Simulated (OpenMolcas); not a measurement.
**Re⁶⁺ among point charges: CASSCF and CASPT2 levels and susceptibility**

Aim: the splitting of the states of Re⁶⁺ in the field of 4 point charges, its lowest levels with spin-orbit coupling and its magnetic susceptibility.

Program: OpenMolcas 26.06. Level of theory: state-averaged CASSCF and CASPT2, spin-orbit coupling by RASSI with atomic mean-field integrals. These are calculated values, not measurements, unless marked.

## (1) Starting point

- Species: Re⁶⁺ (rhenium, Z = 75, 69 electrons)
- Basis: ANO-RCC-VTZP [8s7p5d3f2g1h], 104 functions
- Scalar Hamiltonian: DKH2, point nucleus
- Inactive shells: 1s 2s 2p 3s 3p 3d 4s 4p 4d 4f 5s 5p
- Active space: 1 electron in 5 orbitals (5d)
- Some configurations of this space: 5d
- Orbitals: optimised for each spin and parity, averaged over all roots

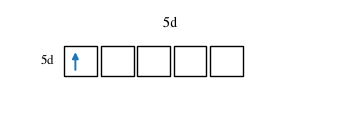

Outer shells as boxes.

The ion sits among 4 point charges of -1.25 e arranged as a tetrahedron (Td), 2.25 Å from the ion.

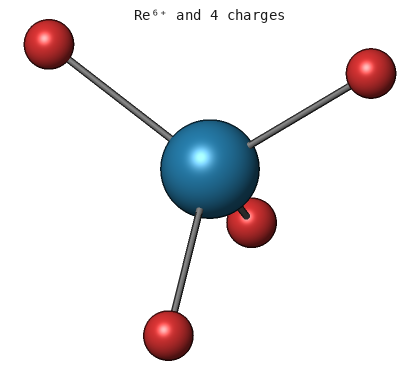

The ion and the point charges (red).

Each step is its own input file, run in one work folder so that later steps find the files of earlier ones. Labels, J, g values, rates, χT and fits are worked out afterwards by a script from the matrices that RASSI stores.

## (2) Basis and integrals

The input, a.inp:

```
&GATEWAY
Coord
1

Re 0.0 0.0 0.0
Basis=ANO-RCC-VTZP
Group=NoSym
NoMove
AngMom=0.0 0.0 0.0
AMFI
XField
4 Angstrom 0
1.299038 1.299038 1.299038 -1.250000
1.299038 -1.299038 -1.299038 -1.250000
-1.299038 1.299038 -1.299038 -1.250000
-1.299038 -1.299038 1.299038 -1.250000
&SEWARD
```

The run is started by

```console
> OMP_NUM_THREADS=1 MOLCAS_MEM=1689 MOLCAS_PROJECT=a pymolcas a.inp > a.log
```

The log of the run:

```text
Basis set label: RE.ANO-RCC...8S7P5D3F2G1H.

      Electronic valence basis set:
      ------------------
      Associated Effective Charge  75.000000 au
      Associated Actual Charge     75.000000 au
      Nuclear Model: Point charge

      Shell  nPrim  nBasis  Cartesian Spherical Contaminant
         s      24       8        X
         p      21       7        X
         d      15       5                 X
         f      11       3                 X
         g       4       2                 X
         h       2       1                 X
                  Relativistic Douglas-Kroll-Hess integrals:
                    - DKH order of Hamiltonian: 2
                    - DKH order of Properties : 0
                  Atomic mean-field integrals
```

## (3) CASSCF: doublets, 5 roots

The input, a.inp:

```
&RASSCF
FileOrb=start.orb
Symmetry=1
Spin=2
nActEl=1 0 0
Inactive=34
Ras2=5
CIRoot=5 5 1
SDav=5
CIMx=300
Iter=120 100
PrWF=0.3
OrbListing=Nothing
MaxOrb=0
>>> COPY $Project.JobIph JOB001
```

start.orb holds the contracted functions of the basis, ordered by shell, or the orbitals of the step before.

The log of the run (excerpt; [...] marks lines left out):

```text
[...]
      Number of active orbitals                  5
[...]
      Spin quantum number                      0.5
[...]
      Active orbitals                            5
[...]
      Number of CSFs                             5
      Number of root(s) required                 5
[...]
      Convergence after  9 iterations
[...]
      Natural orbitals and occupation numbers for root  1
      sym 1:  -0.000000   0.000000  -0.000000   0.000000   1.000000
      Natural orbitals and occupation numbers for root  2
      sym 1:   0.000000   0.000000   1.000000   0.000000   0.000000
      Natural orbitals and occupation numbers for root  3
      sym 1:   1.000000   0.000000   0.000000   0.000000   0.000000
::    RASSCF root number  1 Total energy: -16676.03565223
::    RASSCF root number  2 Total energy: -16676.03565223
::    RASSCF root number  3 Total energy: -16676.02932812
::    RASSCF root number  4 Total energy: -16676.02932812
::    RASSCF root number  5 Total energy: -16676.02932812
```

## (4) RASSI: spin-orbit coupling between the states

The input, a.inp:

```
&RASSI
NrOfJobIphs=1 5
1 2 3 4 5
IphNames
JOB001
EJob
SpinOrbit
DIPRint=1.0
SOCoupling=1000.0
Subsets=2
Property=9
'ANGMOM' 1 'ANGMOM' 2 'ANGMOM' 3 'MLTPL  1' 1 'MLTPL  1' 2 'MLTPL  1' 3
'AMFI' 1 'AMFI' 2 'AMFI' 3
SOProperty=3
'ANGMOM' 1 'ANGMOM' 2 'ANGMOM' 3
```

The run is started by

```console
> OMP_NUM_THREADS=1 MOLCAS_MEM=1689 MOLCAS_PROJECT=a pymolcas a.inp > a.log
```

The log of the run:

```text
SPIN-FREE ENERGIES:
  (Shifted by EMIN (a.u.) =     -16676.0356522314)

 SF State       Relative EMIN(au)   Rel lowest level(eV)    D:o, cm**(-1)      L_eff

     1             0.0000000000        0.0000000000              0.0000         2.0
     2             0.0000000000        0.0000000000              0.0000         2.0
     3             0.0063241078        0.1720877387           1387.9812         2.0
     4             0.0063241078        0.1720877387           1387.9812         2.0
     5             0.0063241078        0.1720877387           1387.9812         2.0
     Dipole printing threshold changed to   1.00000000E+00

++ Dipole transition strengths (spin-free states):
   -----------------------------------------------
     for osc. strength at least  1.00000000E+00

  ( Max oscillator strength is only    7.6089026883817182E-009 )
--
Eigenvalues of complex Hamiltonian:
   -----------------------------------
  (Shifted by EMIN (a.u.) =     -16676.0356522314)

 SO State       Relative EMIN(au)   Rel lowest level(eV)    D:o, cm**(-1)     J-value

     1            -0.0268216198        0.0000000001              0.0000         1.2
     2            -0.0268216198        0.0000000000              0.0000         1.1
     3            -0.0268216198        0.0000000001              0.0000         1.2
     4            -0.0268216198        0.0000000000              0.0000         1.1
     5             0.0229912137        1.3554762509          10932.6533         2.0
     6             0.0229912137        1.3554762509          10932.6533         2.0
     7             0.0229912137        1.3554762509          10932.6533         1.9
     8             0.0229912137        1.3554762509          10932.6533         2.0
     9             0.0266331354        1.4545779899          11731.9627         2.0
    10             0.0266331354        1.4545779899          11731.9627         2.0
Weights of the five most important spin-orbit-free states for each spin-orbit state.

 SO State  Total energy (au)           Spin-free states, spin, and weights
 -------------------------------------------------------------------------------------------------------
    1        -0.026822       2 0.5  0.2428    1 0.5  0.2188    4 0.5  0.1853    5 0.5  0.1786    3 0.5  0.1745
    2        -0.026822       1 0.5  0.2414    2 0.5  0.2201    4 0.5  0.2038    3 0.5  0.1732    5 0.5  0.1615
    3        -0.026822       2 0.5  0.2391    1 0.5  0.2225    5 0.5  0.2020    3 0.5  0.1832    4 0.5  0.1532
    4        -0.026822       1 0.5  0.2404    2 0.5  0.2211    3 0.5  0.1870    5 0.5  0.1759    4 0.5  0.1756
    5         0.022991       2 0.5  0.2886    1 0.5  0.2498    3 0.5  0.1623    5 0.5  0.1574    4 0.5  0.1419
    6         0.022991       2 0.5  0.2714    1 0.5  0.2670    4 0.5  0.1653    5 0.5  0.1576    3 0.5  0.1386
    7         0.022991       1 0.5  0.2886    2 0.5  0.2498    4 0.5  0.1658    5 0.5  0.1503    3 0.5  0.1454
    8         0.022991       1 0.5  0.2714    2 0.5  0.2670    3 0.5  0.1691    5 0.5  0.1501    4 0.5  0.1424
    9         0.026633       4 0.5  0.3333    3 0.5  0.3333    5 0.5  0.3333    1 0.5  0.0000    2 0.5  0.0000
   10         0.026633       3 0.5  0.3333    5 0.5  0.3333    4 0.5  0.3333    1 0.5  0.0000    2 0.5  0.0000
 -------------------------------------------------------------------------------------------------------
```

These steps took 5.9 s in all on 1 thread of Intel Xeon Platinum 8488C (Sapphire Rapids), shared host.

Spin-free states, with their symmetry labels:

```csv
state,degeneracy,E (cm-1),free-ion L (%)
2E,2,0,D (100)
2T2,3,1388,D (100)
```

With spin-orbit coupling:

```tsv
E (cm-1)	Degeneracy	Label	2S+1	g
0.0	4	Γ8	2	
10933	4	Γ8	2	
11732	2	Γ7	2	2.00 2.00 2.00
```

Principal g values are given for doublets only; a zero marks a field direction without first-order Zeeman splitting.

Powder χT (cm³ K/mol): 0.29 at 2 K, 0.29 at 5 K, 0.29 at 10 K, 0.29 at 20 K, 0.30 at 50 K, 0.30 at 100 K, 0.30 at 150 K, 0.30 at 200 K, 0.30 at 250 K, 0.30 at 300 K.

A ligand-field fit to the states below 45000 cm-1 gives 10Dq = -1388 cm-1, the gap between the two states.

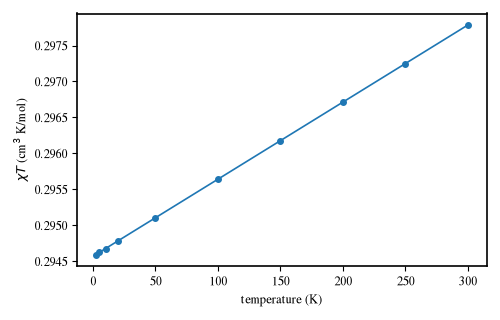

χT against temperature.

Orbitals of the lowest block (energies include the constant potential of the surroundings):

```csv
shell,space,energy (hartree),mean occupation,⟨r²⟩ (bohr²)
1s,inactive,-2644.6583,2.000,0.000416
2s,inactive,-465.5651,2.000,0.00679
2p,inactive,-408.2135,6.000,0.00563
3s,inactive,-111.4505,2.000,0.0443
3p,inactive,-94.1236,6.000,0.0450
3d,inactive,-73.6206,10.000,0.0377
4s,inactive,-25.8344,2.000,0.220
4p,inactive,-20.0153,6.000,0.248
4d,inactive,-12.4011,10.000,0.290
4f,inactive,-3.9273,14.000,0.395
5s,inactive,-5.3237,2.000,1.19
5p,inactive,-3.6581,6.000,1.52
5d,RAS2,,1.000,2.59
```

## (5) CASPT2: IPEA 0.25, imaginary shift 0.1 (closed shells correlated: 4f 5s 5p)

The input, a.inp:

```
>>> COPY JOB001 $Project.JobIph
&CASPT2
Multistate=5 1 2 3 4 5
NoMult
Frozen=23
IPEA=0.25
Imaginary=0.1
MaxIter=60
WThr=0.0 0.3 0.05
PrWF=0.5
NoMix
```

The run is started by

```console
> OMP_NUM_THREADS=1 MOLCAS_MEM=1689 MOLCAS_PROJECT=a pymolcas a.inp > a.log
```

The log of the run:

```text
Orbital specifications:
      -----------------------

      Symmetry species                           1
                                                 a
      Frozen orbitals                           23
      Inactive orbitals                         11
      Active orbitals                            5
      Secondary orbitals                        65
      Deleted orbitals                           0
      Number of basis functions                104
Type of calculation                        SS-CASPT2
      Fock operator                              state-specific
      IPEA shift                                 0.25
      Real shift                                 0.00
      Imaginary shift                            0.10
      The input orbitals will be transformed to quasi-canonical
Reference energy:      -16676.0356522314
      E2 (Non-variational):      -1.0224440660
      Shift correction:          -0.0000862801
      E2 (Variational):          -1.0225303461
      Total energy:          -16677.0581825775
      Residual norm:              0.0000001047
      Reference weight:           0.92820
      Contributions to the CASPT2 correlation energy
      Active & Virtual Only:          0.0000000000
      One Inactive Excited:          -0.0656788696
      Two Inactive Excited:          -0.9567651964
Reference energy:      -16676.0356522314
      E2 (Non-variational):      -1.0224532946
      Shift correction:          -0.0000862948
      E2 (Variational):          -1.0225395893
      Total energy:          -16677.0581918208
      Residual norm:              0.0000001055
      Reference weight:           0.92820
      Contributions to the CASPT2 correlation energy
      Active & Virtual Only:          0.0000000000
      One Inactive Excited:          -0.0656885747
      Two Inactive Excited:          -0.9567647199
::    CASPT2 Root  1     Total energy: -16677.05818258
::    CASPT2 Root  2     Total energy: -16677.05819182
::    CASPT2 Root  3     Total energy: -16677.05247445
::    CASPT2 Root  4     Total energy: -16677.05247168
::    CASPT2 Root  5     Total energy: -16677.05198419
```

Time for this run: 6.3 s (1 thread of Intel Xeon Platinum 8488C (Sapphire Rapids), shared host).

SS-CASPT2: lowest energy less the reference's lowest, -1.0225 hartree; reference weights 0.928.

Spin-free states, with their symmetry labels:

```csv
state,degeneracy,E (cm-1),free-ion L (%)
2E,2,0,D (100)
2T2,3,1290,D (100)
```

With spin-orbit coupling:

| E (cm-1) | Degeneracy | Label | 2S+1 | g |
| --- | --- | --- | --- | --- |
| 0 | 4 | Γ8 | 2 |  |
| 10940 | 4 | Γ8 | 2 |  |
| 11690 | 2 | Γ7 | 2 | 2.00 2.00 2.00 |

Powder χT (cm³ K/mol): 0.30 at 2 K, 0.30 at 5 K, 0.30 at 10 K, 0.30 at 20 K, 0.30 at 50 K, 0.30 at 100 K, 0.30 at 150 K, 0.30 at 200 K, 0.30 at 250 K, 0.30 at 300 K.

A ligand-field fit to the states below 45000 cm-1 gives 10Dq = -1290 cm-1, the gap between the two states.

## (6) The methods side by side

A. CASSCF
B. SS-CASPT2, IPEA 0.25, imaginary shift 0.1 (closed shells correlated: 4f 5s 5p)

```csv
method,ground state,first state of that spin (cm-1),first gap with spin-orbit (cm-1),χT at 300 K
A,2E,2T2 1388,10932.7,0.30
B,2E,2T2 1290,10940.6,0.30
```

## (7) What came out

| quantity | value |
| --- | --- |
| method | SS-CASPT2, IPEA 0.25, imaginary shift 0.1 (closed shells correlated: 4f 5s 5p) |
| spin-free ground state | 2E, 2-fold in its orbital part |
| first state of the same spin within the active space | 2T2 at 1290 cm⁻¹ |
| lowest level | 4-fold Γ8 |
| next level | 10940.6 cm⁻¹ |
| χT at 300 K | 0.30 cm³ K/mol |
| effective moment at 300 K | 1.54 μB |

Cost by method:

```csv
method,time of its own steps,time with the reference
A. CASSCF,5.9 s,5.9 s
"B. SS-CASPT2, IPEA 0.25, imaginary shift 0.1, +4f 5s 5p",6.3 s,12 s
```

Times are of one thread on a shared host.

**Reading.** The spin-free ground state (2E) comes to 100 % from free-ion D terms and keeps the highest spin of the shell. χT at 300 K is 0.30, against 0.38 cm³ K/mol for the spin alone, so orbital moment lowers it. A ligand-field fit to the states below 45000 cm-1 gives 10Dq = -1290 cm-1, the gap between the two states. CASPT2 does not keep the components of a term degenerate, and the means are used. An orbital doublet at a regular site is open to a Jahn-Teller distortion, which this geometry leaves out. The field of point charges can differ much from that of real complexes. Point charges carry no covalency, so the field is a model and not that of real ligands.
